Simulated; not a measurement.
**Run report: SiH$_{2}$O$_{2}$F$_{2}$, geometry relaxation**

SiH$_{2}$O$_{2}$F$_{2}$, computed with RKS PBE0-D4/def2-SVP.

The input holds or restrains some coordinates. Figures and captions count atoms from 1; the log counts them from 0 in places.

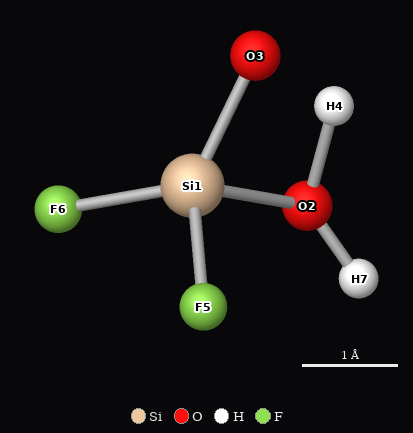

Fig. 1: The structure as given in the input (ball-and-stick view, seen at a tilt; atoms are numbered from 1 in the order of the input). Bond lengths as drawn: F–Si 1.58 to 1.59 Å, H–O 0.96 to 1.21 Å and O–Si 1.55 to 1.76 Å.

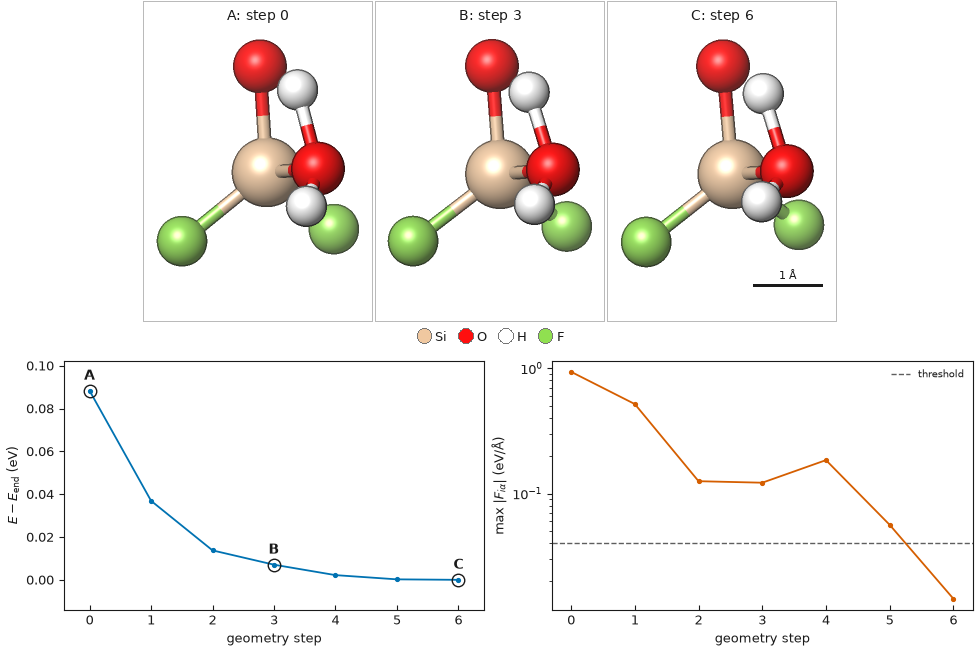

Fig. 2: Frames of the restrained relaxation (ball-and-stick view, seen at an oblique angle) above the curves, on which the letters mark them (the first geometry is step 0 here and step 1 in the log).

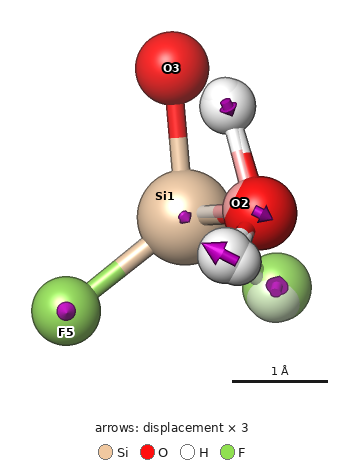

Fig. 3: Start (faint) and end (solid) with the displacements as pink arrows, magnified 3 times (ball-and-stick view, seen at an oblique angle). The two geometries are laid on each other by the best rigid fit. The energy falls by 0.088 eV in 6 geometry steps. The largest force component left free by the constraints goes from 0.94 to 0.014 eV/Å. H7 moves most after the best rigid fit: 0.14 Å. By element the largest moves are H 0.14 Å, F 0.10 Å, O 0.08 Å, Si 0.04 Å. Among the contacts that change: Si1–O3 1.545 → 1.575 Å, Si1–F6 1.583 → 1.596 Å, Si1–F5 1.590 → 1.602 Å, O2–H7 0.961 → 0.967 Å. Among the angles that change: H4–O2–H7 131.1° → 120.1°, Si1–O2–H7 129.5° → 122.4°, F5–Si1–F6 101.0° → 104.7°. (Atoms are counted from 1 in the order of the input.)

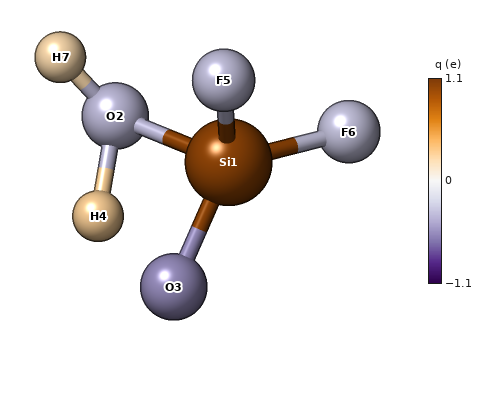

Fig. 4: Mulliken charges, as the colour of each atom (ball-and-stick view, seen at a tilt; atoms are numbered from 1 in the order of the input). By element: Si +1.02, O −0.54 to −0.36, H +0.23 to +0.30 and F −0.33 to −0.32 e.

The input and output of the run follow.

Input:
```yaml
crystal:
  periodic: [false, false, false]
  atoms:
    - {symbol: Si, position_ang: [-0.493000, 0.049000, 0.482900]}
    - {symbol: O, position_ang: [0.914500, -0.185600, -0.555300]}
    - {symbol: O, position_ang: [-1.261000, -0.845300, -0.516300]}
    - {symbol: H, position_ang: [0.012300, -0.753800, -1.121600]}
    - {symbol: F, position_ang: [-0.680600, 1.620800, 0.632700]}
    - {symbol: F, position_ang: [-0.047300, -0.342400, 1.950400]}
    - {symbol: H, position_ang: [1.555100, 0.457300, -0.872700]}
basis:
  gaussian: {orbitals: def2-SVP}
hamiltonian: {xc: pbe0, dispersion: d4}
relax: {f_tol: 0.04, max_steps: 150, escape_saddle: false, constraints: [{distance: [1, 3]}, {distance: [0, 1]}, {distance: [2, 3]}]}
```

Command:
```bash
dft run in.yaml --threads 4 --pin off --events-out ev --progress --plain --max-ram 9574MiB
```

Output:
```
Functional definition: PBE0
  name "PBE0"
  cite "Adamo & Barone, J. Chem. Phys. 110, 6158 (1999) doi:10.1063/1.478522"
  cite "Perdew, Burke & Ernzerhof, Phys. Rev. Lett. 77, 3865 (1996) doi:10.1103/PhysRevLett.77.3865"
  parent pbe
  parameter a = 0.25
  parameter kappa = 0.804
  parameter beta = 0.06672455060314922
  exchange = (1 - a)*pbe_x(kappa = kappa, mu = beta*pi^2/3) + a*exact_x
  correlation = pbe_c(beta = beta)
833 factors; integrals over basis functions are off by at most 4.2e-4 eV
mean field evaluation 1: about -17410.8098 eV, gradient 6.9e1 eV
mean field evaluation 2: about -17398.8373 eV, gradient 1.0e2 eV
mean field evaluation 4: about -17418.7978 eV, gradient 3.3e0 eV
mean field evaluation 8: about -17418.8275 eV, gradient 6.8e-2 eV
mean field -17418.82746798 eV, -640.1301025429 hartree, gradient 2.6e-5 eV, S^2 0.000000; 0 other end points of the search recorded, 0 dependent functions left out
the calculation of the forces begins
reference -17418.82748751 eV, -640.1301032606 hartree; 25, 25 occupied and 59, 59 virtual orbitals, 833 factors
relax step   1: F+E_penalty+E_count = -17418.92957997 eV  Δ(F+E_penalty+E_count) = +0.000e0 eV  max|allowed force component| = 9.377e-1 eV/Å  Δτ_max = 0.0000 Å  (24 SCF iters, accepted)
  distance O 1 - H 3 held at 1.207275 Å   reaction = +1.8732e-3 eV/Å
  distance Si 0 - O 1 held at 1.764640 Å   reaction = +1.4016e-1 eV/Å
  distance O 2 - H 3 held at 1.412817 Å   reaction = +7.5357e-1 eV/Å
these checks for a lower state are left out or cut short: starts, cluster_reference, orbital_swaps, neighbouring_geometries, increment
833 factors; integrals over basis functions are off by at most 4.2e-4 eV
mean field evaluation 16: about -17418.8541 eV, gradient 2.6e0 eV
mean field -17418.88030582 eV, -640.1320442977 hartree, gradient 8.6e-5 eV, S^2 0.000000; 0 other end points of the search recorded, 0 dependent functions left out
the calculation of the forces begins
reference -17418.88032534 eV, -640.1320450152 hartree; 25, 25 occupied and 59, 59 virtual orbitals, 833 factors
relax step   2: F+E_penalty+E_count = -17418.98097658 eV  Δ(F+E_penalty+E_count) = -5.140e-2 eV  max|allowed force component| = 5.185e-1 eV/Å  Δτ_max = 0.0279 Å  (26 SCF iters, accepted)
  distance O 1 - H 3 held at 1.207275 Å   reaction = -1.1651e-1 eV/Å
  distance Si 0 - O 1 held at 1.764640 Å   reaction = +1.5217e-3 eV/Å
  distance O 2 - H 3 held at 1.412817 Å   reaction = +9.7476e-1 eV/Å
these checks for a lower state are left out or cut short: starts, cluster_reference, orbital_swaps, neighbouring_geometries, increment
833 factors; integrals over basis functions are off by at most 4.2e-4 eV
mean field -17418.90396305 eV, -640.1329136850 hartree, gradient 8.7e-5 eV, S^2 0.000000; 0 other end points of the search recorded, 0 dependent functions left out
the calculation of the forces begins
reference -17418.90398256 eV, -640.1329144020 hartree; 25, 25 occupied and 59, 59 virtual orbitals, 833 factors
relax step   3: F+E_penalty+E_count = -17419.00412704 eV  Δ(F+E_penalty+E_count) = -2.315e-2 eV  max|allowed force component| = 1.257e-1 eV/Å  Δτ_max = 0.0363 Å  (26 SCF iters, accepted)
  distance O 1 - H 3 held at 1.207275 Å   reaction = -2.0606e-1 eV/Å
  distance Si 0 - O 1 held at 1.764640 Å   reaction = -1.5910e-1 eV/Å
  distance O 2 - H 3 held at 1.412817 Å   reaction = +1.1871e0 eV/Å
these checks for a lower state are left out or cut short: starts, cluster_reference, orbital_swaps, neighbouring_geometries, increment
833 factors; integrals over basis functions are off by at most 4.3e-4 eV
mean field -17418.91059363 eV, -640.1331573544 hartree, gradient 8.7e-5 eV, S^2 0.000000; 0 other end points of the search recorded, 0 dependent functions left out
the calculation of the forces begins
reference -17418.91061310 eV, -640.1331580697 hartree; 25, 25 occupied and 59, 59 virtual orbitals, 833 factors
relax step   4: F+E_penalty+E_count = -17419.01080998 eV  Δ(F+E_penalty+E_count) = -6.683e-3 eV  max|allowed force component| = 1.222e-1 eV/Å  Δτ_max = 0.0454 Å  (26 SCF iters, accepted)
  distance O 1 - H 3 held at 1.207275 Å   reaction = -2.3369e-1 eV/Å
  distance Si 0 - O 1 held at 1.764640 Å   reaction = -1.6935e-1 eV/Å
  distance O 2 - H 3 held at 1.412817 Å   reaction = +1.1994e0 eV/Å
these checks for a lower state are left out or cut short: starts, cluster_reference, orbital_swaps, neighbouring_geometries, increment
833 factors; integrals over basis functions are off by at most 4.4e-4 eV
mean field evaluation 32: about -17418.9061 eV, gradient 3.9e-2 eV
mean field -17418.91559202 eV, -640.1333410418 hartree, gradient 8.3e-5 eV, S^2 0.000000; 0 other end points of the search recorded, 0 dependent functions left out
the calculation of the forces begins
reference -17418.91561143 eV, -640.1333417551 hartree; 25, 25 occupied and 59, 59 virtual orbitals, 833 factors
relax step   5: F+E_penalty+E_count = -17419.01567672 eV  Δ(F+E_penalty+E_count) = -4.867e-3 eV  max|allowed force component| = 1.851e-1 eV/Å  Δτ_max = 0.0640 Å  (26 SCF iters, accepted)
  distance O 1 - H 3 held at 1.207275 Å   reaction = -2.8368e-1 eV/Å
  distance Si 0 - O 1 held at 1.764640 Å   reaction = -2.9403e-1 eV/Å
  distance O 2 - H 3 held at 1.412817 Å   reaction = +1.1271e0 eV/Å
these checks for a lower state are left out or cut short: starts, cluster_reference, orbital_swaps, neighbouring_geometries, increment
833 factors; integrals over basis functions are off by at most 4.4e-4 eV
mean field -17418.91759120 eV, -640.1334145103 hartree, gradient 7.8e-6 eV, S^2 0.000000; 0 other end points of the search recorded, 0 dependent functions left out
the calculation of the forces begins
reference -17418.91761062 eV, -640.1334152239 hartree; 25, 25 occupied and 59, 59 virtual orbitals, 833 factors
relax step   6: F+E_penalty+E_count = -17419.01764864 eV  Δ(F+E_penalty+E_count) = -1.972e-3 eV  max|allowed force component| = 5.635e-2 eV/Å  Δτ_max = 0.0254 Å  (28 SCF iters, accepted)
  distance O 1 - H 3 held at 1.207275 Å   reaction = -1.4273e-1 eV/Å
  distance Si 0 - O 1 held at 1.764640 Å   reaction = -2.9717e-1 eV/Å
  distance O 2 - H 3 held at 1.412817 Å   reaction = +1.1135e0 eV/Å
these checks for a lower state are left out or cut short: starts, cluster_reference, orbital_swaps, neighbouring_geometries, increment
833 factors; integrals over basis functions are off by at most 4.4e-4 eV
mean field -17418.91781191 eV, -640.1334226210 hartree, gradient 1.8e-5 eV, S^2 0.000000; 0 other end points of the search recorded, 0 dependent functions left out
the calculation of the forces begins
reference -17418.91783131 eV, -640.1334233342 hartree; 25, 25 occupied and 59, 59 virtual orbitals, 833 factors
relax step   7: F+E_penalty+E_count = -17419.01787275 eV  Δ(F+E_penalty+E_count) = -2.241e-4 eV  max|allowed force component| = 1.449e-2 eV/Å  Δτ_max = 0.0045 Å  (22 SCF iters, accepted)
  distance O 1 - H 3 held at 1.207275 Å   reaction = -1.6145e-1 eV/Å
  distance Si 0 - O 1 held at 1.764640 Å   reaction = -3.0633e-1 eV/Å
  distance O 2 - H 3 held at 1.412817 Å   reaction = +1.1038e0 eV/Å
833 factors; integrals over basis functions are off by at most 4.4e-4 eV
mean field evaluation 64: about -17418.9178 eV, gradient 2.3e-5 eV
mean field -17418.91781191 eV, -640.1334226210 hartree, gradient 1.8e-5 eV, S^2 0.000000; 1 other end points of the search recorded, 0 dependent functions left out
the calculation of the forces begins
reference -17418.91783131 eV, -640.1334233342 hartree; 25, 25 occupied and 59, 59 virtual orbitals, 833 factors
Total energy: -17419.01789216 eV, -640.1371005024 hartree
Atom 0 at    -0.450103     0.052453     0.488190 Å, force    -0.237387     0.042918     0.187651 eV/Å
Atom 1 at     0.976680    -0.214118    -0.515395 Å, force     0.374961     0.012212    -0.097564 eV/Å
Atom 2 at    -1.265769    -0.835255    -0.525046 Å, force     1.016535     0.071441    -0.420282 eV/Å
Atom 3 at     0.038596    -0.743964    -1.060164 Å, force    -1.146489    -0.143152     0.344438 eV/Å
Atom 4 at    -0.629796     1.641093     0.586403 Å, force    -0.005572     0.004202     0.002701 eV/Å
Atom 5 at    -0.115812    -0.410344     1.978504 Å, force    -0.003184     0.005139    -0.014487 eV/Å
Atom 6 at     1.446203     0.510134    -0.952392 Å, force     0.001137     0.007240    -0.002457 eV/Å
Dipole moment:     0.632648     0.312915    -0.310864 e Å
```

Trajectory as extended XYZ (Å, eV, eV/Å), 7 frames, from step=1 to step=7:
```
7
Properties=species:S:1:pos:R:3:forces:R:3 step=1 energy=-17418.92958
Si   -0.4930    0.0490    0.4829    1.0431   0.6941   0.3148
O     0.9145   -0.1856   -0.5553    0.2832  -0.2385  -0.0275
O    -1.2610   -0.8453   -0.5163   -0.1699  -0.8889  -1.2604
H     0.0123   -0.7538   -1.1216   -0.9613   0.2319   0.7599
F    -0.6806    1.6208    0.6327   -0.2898   0.5336  -0.1747
F    -0.0473   -0.3424    1.9504   -0.0138  -0.4791   0.5824
H     1.5551    0.4573   -0.8727    0.1085   0.1469  -0.1945
7
Properties=species:S:1:pos:R:3:forces:R:3 step=2 energy=-17418.98098
Si   -0.4781    0.0483    0.4798    0.5197   0.4831   0.3830
O     0.9310   -0.1885   -0.5556    0.2120  -0.0890   0.0435
O    -1.2730   -0.8540   -0.5133    0.5554  -0.3317  -0.8882
H     0.0041   -0.7328   -1.1052   -1.0616  -0.0524   0.4840
F    -0.6900    1.6236    0.6249   -0.1580   0.2747  -0.1787
F    -0.0596   -0.3540    1.9601   -0.0184  -0.3344   0.2643
H     1.5655    0.4573   -0.8906   -0.0491   0.0497  -0.1078
7
Properties=species:S:1:pos:R:3:forces:R:3 step=3 energy=-17419.00413
Si   -0.4612    0.0531    0.4860   -0.0739   0.1477   0.2171
O     0.9444   -0.1910   -0.5527    0.2901   0.0271   0.0946
O    -1.2757   -0.8538   -0.5137    1.1343   0.1392  -0.4504
H     0.0072   -0.7280   -1.0919   -1.2055  -0.1740   0.3739
F    -0.6917    1.6348    0.6123    0.0019  -0.0463  -0.0944
F    -0.0797   -0.3786    1.9777   -0.0256  -0.0865  -0.1142
H     1.5567    0.4636   -0.9176   -0.1213  -0.0072  -0.0266
7
Properties=species:S:1:pos:R:3:forces:R:3 step=4 energy=-17419.01081
Si   -0.4522    0.0554    0.4868   -0.2310  -0.0957   0.1190
O     0.9551   -0.2052   -0.5455    0.3149   0.0558   0.1281
O    -1.2707   -0.8521   -0.5117    1.1314   0.1956  -0.4436
H     0.0137   -0.7318   -1.0878   -1.2370  -0.1856   0.4019
F    -0.6677    1.6379    0.5997    0.0217   0.0254  -0.0580
F    -0.0954   -0.3898    1.9787    0.0161  -0.0309  -0.0554
H     1.5172    0.4857   -0.9201   -0.0161   0.0355  -0.0920
7
Properties=species:S:1:pos:R:3:forces:R:3 step=5 energy=-17419.01568
Si   -0.4482    0.0524    0.4894   -0.2783  -0.0955   0.0926
O     0.9694   -0.2137   -0.5272    0.4986   0.2267  -0.0784
O    -1.2684   -0.8455   -0.5152    1.0898   0.1661  -0.4130
H     0.0274   -0.7401   -1.0684   -1.1938  -0.1670   0.3465
F    -0.6285    1.6412    0.5777   -0.0016   0.0089   0.0303
F    -0.1153   -0.4109    1.9802    0.0145   0.0458  -0.0220
H     1.4635    0.5166   -0.9364   -0.1292  -0.1851   0.0440
7
Properties=species:S:1:pos:R:3:forces:R:3 step=6 energy=-17419.01765
Si   -0.4496    0.0518    0.4897   -0.2479   0.0447   0.1602
O     0.9762   -0.2114   -0.5162    0.3524  -0.0381  -0.0864
O    -1.2647   -0.8379   -0.5226    1.0203   0.0897  -0.4250
H     0.0378   -0.7406   -1.0612   -1.1430  -0.1596   0.3554
F    -0.6282    1.6407    0.5851   -0.0108   0.0039   0.0125
F    -0.1197   -0.4115    1.9804    0.0108   0.0098  -0.0074
H     1.4482    0.5089   -0.9550    0.0182   0.0496  -0.0092
7
Properties=species:S:1:pos:R:3:forces:R:3 step=7 energy=-17419.01787
Si   -0.4501    0.0525    0.4882   -0.2374   0.0429   0.1877
O     0.9767   -0.2141   -0.5154    0.3750   0.0122  -0.0976
O    -1.2658   -0.8353   -0.5250    1.0165   0.0714  -0.4203
H     0.0386   -0.7440   -1.0602   -1.1465  -0.1432   0.3444
F    -0.6298    1.6411    0.5864   -0.0056   0.0042   0.0027
F    -0.1158   -0.4103    1.9785   -0.0032   0.0051  -0.0145
H     1.4462    0.5101   -0.9524    0.0011   0.0072  -0.0025
```

Key numbers:

- outcome: converged under the restraints of the input
- total energy: −17419.0179 eV
- mean-field energy: −17418.9178 eV
- dispersion energy: −0.1001 eV
- SCF solution under orbital rotations: stable
- largest force (length of the vector) at the end, held atoms and coordinates included: 1.206 eV/Å
- dipole moment: 3.70 D
- hardware: 4 threads of Arm Neoverse V2, 23 GiB of memory available, shared host
- wall time: 6 s (CPU time 20 s)
- peak memory: 0.15 GiB
